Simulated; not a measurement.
# Bi₂Te₃: electron bands

Tellurobismuthite (Bi₂Te₃) in the trigonal space group R3̄m, with a = 4.386 Å and c = 30.497 Å. The bands below were calculated with the PBEsol functional (a plane-wave cutoff of 420 eV and 9 × 9 × 9 k-points). Dots are the computed points. Zero is the top of the valence band.

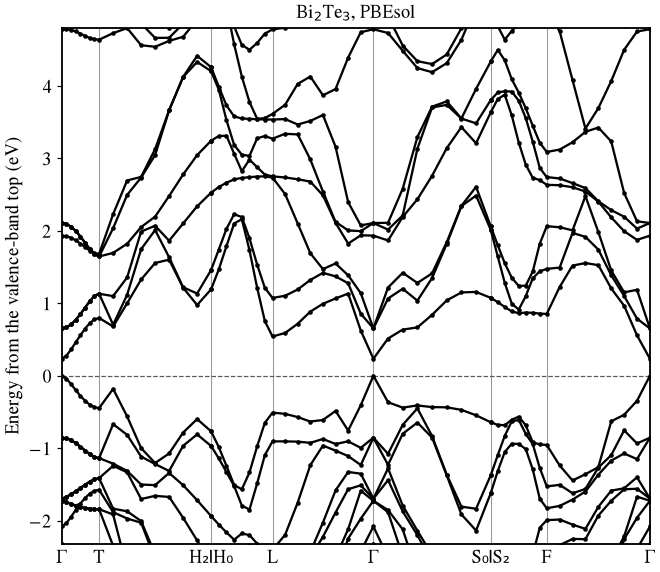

**Where on the path is the highest filled state?** At Γ.

**Where is the bottom of the conduction band?** At Γ.

**Is the gap on this path direct, and how large is it?** Direct, 0.23 eV.

The run leaves out spin–orbit coupling, which for Bi and Te splits and shifts bands noticeably.

What the underlying runs cost (PBEsol, Bi2Te3, 5 atoms, k-mesh 9×9×9, cutoff 420 eV), all on 4 threads of Arm Neoverse V1, shared host:

| run | dense mesh | wall time |
| --- | --- | --- |
| SCF | – | 13 s |
| SCF, dense-mesh levels and bands, from a saved state | 12×12×12 | 30 s |
